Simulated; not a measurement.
**AlSO (doublet): PBE, BLYP, r2SCAN, B97M-V, PBE0, B3LYP, wB97M-V over vertical spin and charge gaps, def2-QZVPP**

Aim: run AlSO (doublet) with these functionals over vertical spin and charge gaps, and hold them against the top wave-function level at the same points.

The runs use an electronic-structure code, Gaussian basis; def2-QZVPP, all electrons in the functionals.

Plan: PBE, BLYP, r2SCAN, B97M-V, PBE0, B3LYP, wB97M-V, at charge 0, doublet; charge 0, quartet; charge 1, singlet; charge 1, triplet.

2 further runs of the same task are left out: 2 set aside as unsound or not needed.

## 1. The system

The geometry is a PBE0/def2-TZVP stationary point (not a proven minimum).

3 atoms, charge 0, spin multiplicity 2.

Atoms are counted from 1 here; the program's logs count them from 0.

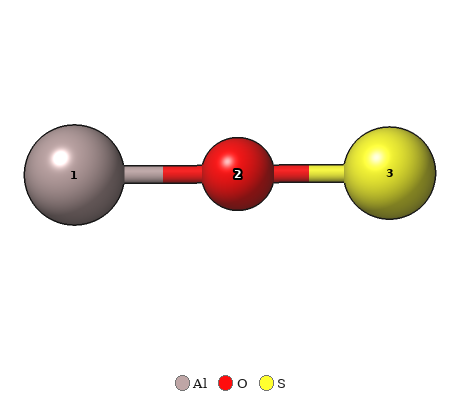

The geometry (aluminium light grey, oxygen red, sulfur yellow); atoms are numbered from 1 in the order of the file.

No dispersion term is added; B97M-V, wB97M-V hold VV10 nonlocal correlation. B3LYP takes the VWN-RPA correlation.

The geometry shown and the zero of energy belong to the point charge 0, doublet. The yardstick, UCCSD(T), and other wave-function levels (R restricted, U unrestricted, valence and pair active spaces) come from earlier runs.

## 2. PBE, charge 0, doublet

The input, in.yaml:

```yaml
crystal:
  periodic: [false, false, false]
  atoms:
    - {symbol: Al, position_ang: [0.000000, 0.000000, 1.679600]}
    - {symbol: O, position_ang: [0.000000, 0.000000, -0.041100]}
    - {symbol: S, position_ang: [0.000000, 0.000000, -1.638500]}
basis:
  gaussian: {orbitals: "def2-QZVPP.json"}
magnetization: {spin_polarized: true, initial_magnetization: 1}
hamiltonian: {xc: {name: PBE}}
output: {orbitals: {seedname: orbitals}}
```

On the command line:

```sh
dft run in.yaml --threads 1 --pin off --events-out ev --progress --plain --max-ram 2393MiB
```

The program printed:

```text
Functional definition: PBE
  name "PBE"
  cite "Perdew, Burke & Ernzerhof, Phys. Rev. Lett. 77, 3865 (1996) doi:10.1103/PhysRevLett.77.3865"
  parent pbe
  parameter kappa = 0.804
  parameter beta = 0.06672455060314922
  exchange = pbe_x(kappa = kappa, mu = beta*pi^2/3)
  correlation = pbe_c(beta = beta)
848 factors; their error is unknown
mean field evaluation 1: about -19463.4082 eV, gradient 4.6e1 eV
mean field evaluation 2: about -19354.8768 eV, gradient 1.3e2 eV
mean field evaluation 4: about -19470.3045 eV, gradient 6.2e0 eV
mean field evaluation 8: about -19470.4678 eV, gradient 3.9e-2 eV
mean field evaluation 16: about -19470.4586 eV, gradient 2.2e-5 eV
mean field evaluation 32: about -19470.4586 eV, gradient 3.2e-2 eV
mean field -19470.45863164 eV, -715.5261571620 hartree, gradient 6.2e-6 eV, S^2 0.753464; 4 other end points of the search recorded, 0 dependent functions left out
reference -19470.45866594 eV, -715.5261584224 hartree; 19, 18 occupied and 178, 179 virtual orbitals, 848 factors
Total energy: -19470.45866594 eV, -715.5261584224 hartree
```

Run time: 17 s. Hardware: 1 thread of Arm Neoverse V1, shared host; peak memory 0.4 GiB.

From the report: ⟨S²⟩ of the determinant 0.753 (pure doublet: 0.75).

## 3. PBE, charge 0, quartet

Edit in.yaml of step 2 so:

```diff
@@ -8,3 +8,3 @@
   gaussian: {orbitals: "def2-QZVPP.json"}
-magnetization: {spin_polarized: true, initial_magnetization: 1}
+magnetization: {spin_polarized: true, initial_magnetization: 3}
 hamiltonian: {xc: {name: PBE}}
```

Same command.

The program printed, cut to the lines that bear on the results:

```text
Functional definition: PBE
  name "PBE"
  cite "Perdew, Burke & Ernzerhof, Phys. Rev. Lett. 77, 3865 (1996) doi:10.1103/PhysRevLett.77.3865"
  parent pbe
[...]
848 factors; their error is unknown
[...]
mean field -19467.42362666 eV, -715.4146227862 hartree, gradient 8.2e-6 eV, S^2 3.755094; 20 other end points of the search recorded, 0 dependent functions left out
reference -19467.42366539 eV, -715.4146242095 hartree; 20, 17 occupied and 177, 180 virtual orbitals, 848 factors
Total energy: -19467.42366539 eV, -715.4146242095 hartree
```

Run time: 65 s. Hardware: 1 thread of Arm Neoverse V1, shared host; peak memory 0.47 GiB.

From the report: ⟨S²⟩ of the determinant 3.755 (pure quartet: 3.75).

From charge 0, doublet: +70.0 kcal/mol.

## 4. PBE, charge 1, singlet

Edit in.yaml of step 3 so:

```diff
@@ -8,3 +8,4 @@
   gaussian: {orbitals: "def2-QZVPP.json"}
-magnetization: {spin_polarized: true, initial_magnetization: 3}
+total_charge: 1
+magnetization: {spin_polarized: true, initial_magnetization: 0}
 hamiltonian: {xc: {name: PBE}}
```

Same command.

The program printed, cut to the lines that bear on the results:

```text
Functional definition: PBE
  name "PBE"
  cite "Perdew, Burke & Ernzerhof, Phys. Rev. Lett. 77, 3865 (1996) doi:10.1103/PhysRevLett.77.3865"
  parent pbe
[...]
848 factors; their error is unknown
[...]
mean field -19462.00413576 eV, -715.2154601691 hartree, gradient 2.6e-5 eV, S^2 1.010713; 20 other end points of the search recorded, 0 dependent functions left out
reference -19462.00417407 eV, -715.2154615768 hartree; 18, 18 occupied and 179, 179 virtual orbitals, 848 factors
Total energy: -19462.00417407 eV, -715.2154615768 hartree
```

Wall time 72 s (1 thread of Arm Neoverse V1, shared host); peak memory 0.47 GiB.

From the report: ⟨S²⟩ of the determinant 1.011 (pure singlet: 0.00). The determinant is far from a pure spin state, so its energy mixes those of several spin states (harmless only where they are near-degenerate, as at dissociation).

From charge 0, doublet: +195.0 kcal/mol.

## 5. PBE, charge 1, triplet

Edit in.yaml of step 4 so:

```diff
@@ -9,3 +9,3 @@
 total_charge: 1
-magnetization: {spin_polarized: true, initial_magnetization: 0}
+magnetization: {spin_polarized: true, initial_magnetization: 2}
 hamiltonian: {xc: {name: PBE}}
```

Same command.

The program printed, cut to the lines that bear on the results:

```text
Functional definition: PBE
  name "PBE"
  cite "Perdew, Burke & Ernzerhof, Phys. Rev. Lett. 77, 3865 (1996) doi:10.1103/PhysRevLett.77.3865"
  parent pbe
[...]
848 factors; their error is unknown
[...]
mean field -19462.25414671 eV, -715.2246479020 hartree, gradient 4.3e-6 eV, S^2 2.006751; 11 other end points of the search recorded, 0 dependent functions left out
reference -19462.25418544 eV, -715.2246493252 hartree; 19, 17 occupied and 178, 180 virtual orbitals, 848 factors
Total energy: -19462.25418544 eV, -715.2246493252 hartree
```

Run time: 44 s. Hardware: 1 thread of Arm Neoverse V1, shared host; peak memory 0.46 GiB.

From the report: ⟨S²⟩ of the determinant 2.007 (pure triplet: 2.00).

From charge 0, doublet: +189.2 kcal/mol.

## 6. BLYP, charge 0, doublet

Edit in.yaml of step 5 so:

```diff
@@ -8,5 +8,3 @@
   gaussian: {orbitals: "def2-QZVPP.json"}
-total_charge: 1
-magnetization: {spin_polarized: true, initial_magnetization: 2}
-hamiltonian: {xc: {name: PBE}}
-output: {orbitals: {seedname: orbitals}}
+magnetization: {spin_polarized: true, initial_magnetization: 1}
+hamiltonian: {xc: {name: BLYP}}
```

The command is unchanged.

The program printed:

```text
Functional definition: BLYP
  name "BLYP"
  cite "Becke, Phys. Rev. A 38, 3098 (1988) doi:10.1103/PhysRevA.38.3098"
  cite "Lee, Yang & Parr, Phys. Rev. B 37, 785 (1988) doi:10.1103/PhysRevB.37.785"
  parameter beta = 0.0042
  parameter a = 0.04918
  parameter b = 0.132
  parameter c = 0.2533
  parameter d = 0.349
  exchange = b88_x(beta = beta)
  correlation = lyp_c(a = a, b = b, c = c, d = d)
848 factors; their error is unknown
mean field evaluation 1: about -19473.3161 eV, gradient 4.9e1 eV
mean field evaluation 2: about -19356.8520 eV, gradient 1.4e2 eV
mean field evaluation 4: about -19480.9537 eV, gradient 6.9e0 eV
mean field evaluation 8: about -19481.1327 eV, gradient 4.3e-2 eV
mean field evaluation 16: about -19481.1243 eV, gradient 1.3e-5 eV
mean field evaluation 32: about -19481.1243 eV, gradient 2.6e-5 eV
mean field -19481.12434739 eV, -715.9181149862 hartree, gradient 1.2e-5 eV, S^2 0.753021; 4 other end points of the search recorded, 0 dependent functions left out
reference -19481.12461425 eV, -715.9181247930 hartree; 19, 18 occupied and 178, 179 virtual orbitals, 848 factors
Total energy: -19481.12461425 eV, -715.9181247930 hartree
```

It took 18 s on 1 thread of Arm Neoverse V1, shared host; peak memory 0.4 GiB.

From the report: ⟨S²⟩ of the determinant 0.753 (pure doublet: 0.75).

## 7. BLYP, charge 0, quartet

Edit in.yaml of step 6 so:

```diff
@@ -8,3 +8,3 @@
   gaussian: {orbitals: "def2-QZVPP.json"}
-magnetization: {spin_polarized: true, initial_magnetization: 1}
+magnetization: {spin_polarized: true, initial_magnetization: 3}
 hamiltonian: {xc: {name: BLYP}}
```

The command is unchanged.

The program printed, cut to the lines that bear on the results:

```text
Functional definition: BLYP
  name "BLYP"
  cite "Becke, Phys. Rev. A 38, 3098 (1988) doi:10.1103/PhysRevA.38.3098"
  cite "Lee, Yang & Parr, Phys. Rev. B 37, 785 (1988) doi:10.1103/PhysRevB.37.785"
[...]
848 factors; their error is unknown
[...]
mean field -19478.00292982 eV, -715.8034050064 hartree, gradient 2.5e-6 eV, S^2 3.754836; 21 other end points of the search recorded, 0 dependent functions left out
reference -19478.00319525 eV, -715.8034147608 hartree; 20, 17 occupied and 177, 180 virtual orbitals, 848 factors
Total energy: -19478.00319525 eV, -715.8034147608 hartree
```

It took 68 s on 1 thread of Arm Neoverse V1, shared host; peak memory 0.47 GiB.

From the report: ⟨S²⟩ of the determinant 3.755 (pure quartet: 3.75).

From charge 0, doublet: +72.0 kcal/mol.

## 8. BLYP, charge 1, singlet

Edit in.yaml of step 7 so:

```diff
@@ -8,3 +8,4 @@
   gaussian: {orbitals: "def2-QZVPP.json"}
-magnetization: {spin_polarized: true, initial_magnetization: 3}
+total_charge: 1
+magnetization: {spin_polarized: true, initial_magnetization: 0}
 hamiltonian: {xc: {name: BLYP}}
```

The command is unchanged.

The program printed, cut to the lines that bear on the results:

```text
Functional definition: BLYP
  name "BLYP"
  cite "Becke, Phys. Rev. A 38, 3098 (1988) doi:10.1103/PhysRevA.38.3098"
  cite "Lee, Yang & Parr, Phys. Rev. B 37, 785 (1988) doi:10.1103/PhysRevB.37.785"
[...]
848 factors; their error is unknown
[...]
mean field -19472.81531665 eV, -715.6127637386 hartree, gradient 4.3e-6 eV, S^2 1.008012; 18 other end points of the search recorded, 0 dependent functions left out
reference -19472.81560205 eV, -715.6127742270 hartree; 18, 18 occupied and 179, 179 virtual orbitals, 848 factors
Total energy: -19472.81560205 eV, -715.6127742270 hartree
```

Wall time 72 s (1 thread of Arm Neoverse V1, shared host); peak memory 0.47 GiB.

From the report: ⟨S²⟩ of the determinant 1.008 (pure singlet: 0.00). The determinant is far from a pure spin state, so its energy mixes those of several spin states (harmless only where they are near-degenerate, as at dissociation).

From charge 0, doublet: +191.6 kcal/mol.

## 9. BLYP, charge 1, triplet

Edit in.yaml of step 8 so:

```diff
@@ -9,3 +9,3 @@
 total_charge: 1
-magnetization: {spin_polarized: true, initial_magnetization: 0}
+magnetization: {spin_polarized: true, initial_magnetization: 2}
 hamiltonian: {xc: {name: BLYP}}
```

Launched as before.

The program printed, cut to the lines that bear on the results:

```text
Functional definition: BLYP
  name "BLYP"
  cite "Becke, Phys. Rev. A 38, 3098 (1988) doi:10.1103/PhysRevA.38.3098"
  cite "Lee, Yang & Parr, Phys. Rev. B 37, 785 (1988) doi:10.1103/PhysRevB.37.785"
[...]
848 factors; their error is unknown
[...]
mean field -19473.04187490 eV, -715.6210896006 hartree, gradient 2.6e-5 eV, S^2 2.005363; 11 other end points of the search recorded, 0 dependent functions left out
reference -19473.04215951 eV, -715.6211000598 hartree; 19, 17 occupied and 178, 180 virtual orbitals, 848 factors
Total energy: -19473.04215951 eV, -715.6211000598 hartree
```

It took 49 s on 1 thread of Arm Neoverse V1, shared host; peak memory 0.46 GiB.

From the report: ⟨S²⟩ of the determinant 2.005 (pure triplet: 2.00).

From charge 0, doublet: +186.4 kcal/mol.

## 10. r2SCAN, charge 0, doublet

Edit in.yaml of step 9 so:

```diff
@@ -8,4 +8,3 @@
   gaussian: {orbitals: "def2-QZVPP.json"}
-total_charge: 1
-magnetization: {spin_polarized: true, initial_magnetization: 2}
-hamiltonian: {xc: {name: BLYP}}
+magnetization: {spin_polarized: true, initial_magnetization: 1}
+hamiltonian: {xc: {name: r2SCAN}}
```

Same command.

The program printed, cut to the lines that bear on the results:

```text
Functional definition: r2SCAN
  name "r2SCAN"
  cite "Furness, Kaplan, Ning, Perdew & Sun, J. Phys. Chem. Lett. 11, 8208 (2020) doi:10.1021/acs.jpclett.0c02405"
  cite "Furness, Kaplan, Ning, Perdew & Sun, J. Phys. Chem. Lett. 11, 9248 (2020) doi:10.1021/acs.jpclett.0c03077"
  parent r2scan
[...]
848 factors; their error is unknown
[...]
mean field -19478.12798575 eV, -715.8080007270 hartree, gradient 4.4e-5 eV, S^2 0.757705; 2 other end points of the search recorded, 0 dependent functions left out
reference -19478.12800142 eV, -715.8080013028 hartree; 19, 18 occupied and 178, 179 virtual orbitals, 848 factors
Total energy: -19478.12800142 eV, -715.8080013028 hartree
```

It took 21 s on 1 thread of Arm Neoverse V1, shared host; peak memory 0.41 GiB.

From the report: ⟨S²⟩ of the determinant 0.758 (pure doublet: 0.75).

## 11. r2SCAN, charge 0, quartet

Edit in.yaml of step 10 so:

```diff
@@ -8,3 +8,3 @@
   gaussian: {orbitals: "def2-QZVPP.json"}
-magnetization: {spin_polarized: true, initial_magnetization: 1}
+magnetization: {spin_polarized: true, initial_magnetization: 3}
 hamiltonian: {xc: {name: r2SCAN}}
```

Same command.

The program printed, cut to the lines that bear on the results:

```text
Functional definition: r2SCAN
  name "r2SCAN"
  cite "Furness, Kaplan, Ning, Perdew & Sun, J. Phys. Chem. Lett. 11, 8208 (2020) doi:10.1021/acs.jpclett.0c02405"
  cite "Furness, Kaplan, Ning, Perdew & Sun, J. Phys. Chem. Lett. 11, 9248 (2020) doi:10.1021/acs.jpclett.0c03077"
  parent r2scan
[...]
848 factors; their error is unknown
[...]
mean field -19475.15192801 eV, -715.6986326222 hartree, gradient 2.3e-6 eV, S^2 3.767652; 19 other end points of the search recorded, 0 dependent functions left out
reference -19475.15194792 eV, -715.6986333541 hartree; 20, 17 occupied and 177, 180 virtual orbitals, 848 factors
Total energy: -19475.15194792 eV, -715.6986333541 hartree
```

Wall time 3.8 min (1 thread of Arm Neoverse V1, shared host); peak memory 0.58 GiB.

From the report: ⟨S²⟩ of the determinant 3.768 (pure quartet: 3.75).

From charge 0, doublet: +68.6 kcal/mol.

## 12. r2SCAN, charge 1, singlet

Edit in.yaml of step 11 so:

```diff
@@ -8,3 +8,4 @@
   gaussian: {orbitals: "def2-QZVPP.json"}
-magnetization: {spin_polarized: true, initial_magnetization: 3}
+total_charge: 1
+magnetization: {spin_polarized: true, initial_magnetization: 0}
 hamiltonian: {xc: {name: r2SCAN}}
```

Launched as before.

The program printed, cut to the lines that bear on the results:

```text
Functional definition: r2SCAN
  name "r2SCAN"
  cite "Furness, Kaplan, Ning, Perdew & Sun, J. Phys. Chem. Lett. 11, 8208 (2020) doi:10.1021/acs.jpclett.0c02405"
  cite "Furness, Kaplan, Ning, Perdew & Sun, J. Phys. Chem. Lett. 11, 9248 (2020) doi:10.1021/acs.jpclett.0c03077"
  parent r2scan
[...]
848 factors; their error is unknown
[...]
mean field -19469.57385602 eV, -715.4936422574 hartree, gradient 3.6e-5 eV, S^2 1.027696; 18 other end points of the search recorded, 0 dependent functions left out
reference -19469.57387227 eV, -715.4936428549 hartree; 18, 18 occupied and 179, 179 virtual orbitals, 848 factors
Total energy: -19469.57387227 eV, -715.4936428549 hartree
```

Wall time 2.4 min (1 thread of Arm Neoverse V1, shared host); peak memory 0.53 GiB.

From the report: ⟨S²⟩ of the determinant 1.028 (pure singlet: 0.00). The determinant is far from a pure spin state, so its energy mixes those of several spin states (harmless only where they are near-degenerate, as at dissociation).

From charge 0, doublet: +197.3 kcal/mol.

## 13. r2SCAN, charge 1, triplet

Edit in.yaml of step 12 so:

```diff
@@ -9,3 +9,3 @@
 total_charge: 1
-magnetization: {spin_polarized: true, initial_magnetization: 0}
+magnetization: {spin_polarized: true, initial_magnetization: 2}
 hamiltonian: {xc: {name: r2SCAN}}
```

Launched as before.

The program printed, cut to the lines that bear on the results:

```text
Functional definition: r2SCAN
  name "r2SCAN"
  cite "Furness, Kaplan, Ning, Perdew & Sun, J. Phys. Chem. Lett. 11, 8208 (2020) doi:10.1021/acs.jpclett.0c02405"
  cite "Furness, Kaplan, Ning, Perdew & Sun, J. Phys. Chem. Lett. 11, 9248 (2020) doi:10.1021/acs.jpclett.0c03077"
  parent r2scan
[...]
848 factors; their error is unknown
[...]
mean field -19469.86998411 eV, -715.5045247643 hartree, gradient 1.1e-5 eV, S^2 2.016313; 11 other end points of the search recorded, 0 dependent functions left out
reference -19469.87000087 eV, -715.5045253800 hartree; 19, 17 occupied and 178, 180 virtual orbitals, 848 factors
Total energy: -19469.87000087 eV, -715.5045253800 hartree
```

Run time: 1.8 min. Hardware: 1 thread of Arm Neoverse V1, shared host; peak memory 0.56 GiB.

From the report: ⟨S²⟩ of the determinant 2.016 (pure triplet: 2.00).

From charge 0, doublet: +190.4 kcal/mol.

## 14. B97M-V, charge 0, doublet

Edit in.yaml of step 13 so:

```diff
@@ -8,4 +8,3 @@
   gaussian: {orbitals: "def2-QZVPP.json"}
-total_charge: 1
-magnetization: {spin_polarized: true, initial_magnetization: 2}
-hamiltonian: {xc: {name: r2SCAN}}
+magnetization: {spin_polarized: true, initial_magnetization: 1}
+hamiltonian: {xc: {name: B97M-V}}
```

Launched as before.

The program printed, cut to the lines that bear on the results:

```text
Functional definition: B97M-V
  name "B97M-V"
  cite "Mardirossian & Head-Gordon, J. Chem. Phys. 142, 074111 (2015) doi:10.1063/1.4907719"
  cite "Becke, J. Chem. Phys. 107, 8554 (1997) doi:10.1063/1.475007"
  cite "Vydrov & Van Voorhis, J. Chem. Phys. 133, 244103 (2010) doi:10.1063/1.3521275"
  # Of w^i u^j: cxij and so on, Table III.
[...]
  gx(w, u) = cx00 + cx01*u + cx02*u^2 + (cx10 + cx11*u)*w
  gss(w, u) = css00 + css02*u^2 + css10*w + (css32*w^3 + css42*w^4)*u^2
  gos(w, u) = cos00 + cos01*u + cos03*u^3 + cos10*w + cos32*w^3*u^2
[...]
      + integral(e_c_pw_mod_opposite_spin*gos(b97_w_opposite, b97_u_opposite)) + vv10(b, c)
848 factors; their error is unknown
[...]
mean field -19475.51713291 eV, -715.7120536549 hartree, gradient 8.8e-5 eV, S^2 0.754954; 1 other end points of the search recorded, 0 dependent functions left out
reference -19475.51718376 eV, -715.7120555235 hartree; 19, 18 occupied and 178, 179 virtual orbitals, 848 factors
Total energy: -19475.51718376 eV, -715.7120555235 hartree
```

It took 28 s on 1 thread of Arm Neoverse V1, shared host; peak memory 0.46 GiB.

From the report: ⟨S²⟩ of the determinant 0.755 (pure doublet: 0.75).

## 15. B97M-V, charge 0, quartet

Edit in.yaml of step 14 so:

```diff
@@ -8,3 +8,3 @@
   gaussian: {orbitals: "def2-QZVPP.json"}
-magnetization: {spin_polarized: true, initial_magnetization: 1}
+magnetization: {spin_polarized: true, initial_magnetization: 3}
 hamiltonian: {xc: {name: B97M-V}}
```

The command is unchanged.

The program printed, cut to the lines that bear on the results:

```text
Functional definition: B97M-V
  name "B97M-V"
  cite "Mardirossian & Head-Gordon, J. Chem. Phys. 142, 074111 (2015) doi:10.1063/1.4907719"
  cite "Becke, J. Chem. Phys. 107, 8554 (1997) doi:10.1063/1.475007"
  cite "Vydrov & Van Voorhis, J. Chem. Phys. 133, 244103 (2010) doi:10.1063/1.3521275"
  # Of w^i u^j: cxij and so on, Table III.
[...]
  gx(w, u) = cx00 + cx01*u + cx02*u^2 + (cx10 + cx11*u)*w
  gss(w, u) = css00 + css02*u^2 + css10*w + (css32*w^3 + css42*w^4)*u^2
  gos(w, u) = cos00 + cos01*u + cos03*u^3 + cos10*w + cos32*w^3*u^2
[...]
      + integral(e_c_pw_mod_opposite_spin*gos(b97_w_opposite, b97_u_opposite)) + vv10(b, c)
848 factors; their error is unknown
[...]
mean field -19472.31508564 eV, -715.5943805879 hartree, gradient 2.2e-6 eV, S^2 3.755415; 11 other end points of the search recorded, 0 dependent functions left out
reference -19472.31514231 eV, -715.5943826708 hartree; 20, 17 occupied and 177, 180 virtual orbitals, 848 factors
Total energy: -19472.31514231 eV, -715.5943826708 hartree
```

Run time: 2.7 min. Hardware: 1 thread of Arm Neoverse V1, shared host; peak memory 0.65 GiB.

From the report: ⟨S²⟩ of the determinant 3.755 (pure quartet: 3.75).

From charge 0, doublet: +73.8 kcal/mol.

## 16. B97M-V, charge 1, singlet

Edit in.yaml of step 15 so:

```diff
@@ -8,3 +8,4 @@
   gaussian: {orbitals: "def2-QZVPP.json"}
-magnetization: {spin_polarized: true, initial_magnetization: 3}
+total_charge: 1
+magnetization: {spin_polarized: true, initial_magnetization: 0}
 hamiltonian: {xc: {name: B97M-V}}
```

Launched as before.

The program printed, cut to the lines that bear on the results:

```text
Functional definition: B97M-V
  name "B97M-V"
  cite "Mardirossian & Head-Gordon, J. Chem. Phys. 142, 074111 (2015) doi:10.1063/1.4907719"
  cite "Becke, J. Chem. Phys. 107, 8554 (1997) doi:10.1063/1.475007"
  cite "Vydrov & Van Voorhis, J. Chem. Phys. 133, 244103 (2010) doi:10.1063/1.3521275"
  # Of w^i u^j: cxij and so on, Table III.
[...]
  gx(w, u) = cx00 + cx01*u + cx02*u^2 + (cx10 + cx11*u)*w
  gss(w, u) = css00 + css02*u^2 + css10*w + (css32*w^3 + css42*w^4)*u^2
  gos(w, u) = cos00 + cos01*u + cos03*u^3 + cos10*w + cos32*w^3*u^2
[...]
      + integral(e_c_pw_mod_opposite_spin*gos(b97_w_opposite, b97_u_opposite)) + vv10(b, c)
848 factors; their error is unknown
[...]
mean field -19466.83634721 eV, -715.3930406645 hartree, gradient 1.1e-5 eV, S^2 1.014746; 18 other end points of the search recorded, 0 dependent functions left out
reference -19466.83640365 eV, -715.3930427385 hartree; 18, 18 occupied and 179, 179 virtual orbitals, 848 factors
Total energy: -19466.83640365 eV, -715.3930427385 hartree
```

Run time: 3.2 min. Hardware: 1 thread of Arm Neoverse V1, shared host; peak memory 0.6 GiB.

From the report: ⟨S²⟩ of the determinant 1.015 (pure singlet: 0.00). The determinant is far from a pure spin state, so its energy mixes those of several spin states (harmless only where they are near-degenerate, as at dissociation).

From charge 0, doublet: +200.2 kcal/mol.

[end of part 1 of 2]
